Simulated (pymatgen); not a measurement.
# Which form of KFeMo₂O₈?

KFeMo₂O₈ is shown here in two structures: trigonal P3̄m1 with a = 5.677 Å and c = 7.023 Å, and trigonal P3̄c1 with a = 5.758 Å and c = 14.816 Å; both cells were computed by DFT. Both are simulations from the crystal structure: Co Kα₁ radiation (1.7890 Å), from 0° to 60°, kinematic theory, the atoms at rest. Lines under 1 % of the strongest are left out.

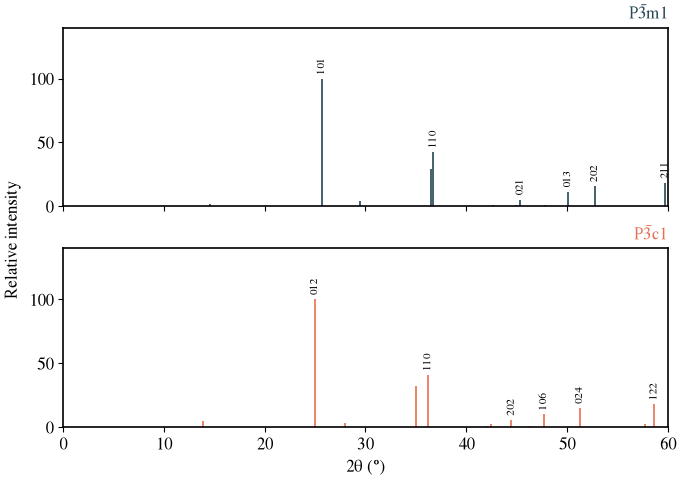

A line at 25.66° (100 %) points to P3̄m1: P3̄c1 has none within 0.6° of it. A line at 24.97° (100 %) points to P3̄c1: P3̄m1 has none within 0.6° of it. The P3̄m1 form takes 16.3 Å³ an atom, the P3̄c1 form 17.7 Å³. The simulation doesn't tell which of the two is stable.

Wall times of the underlying runs (pymatgen, X-ray powder pattern, KFeMo2O8): 2 runs, 1.4 s each, on 1 thread of Arm Neoverse V2, shared host.
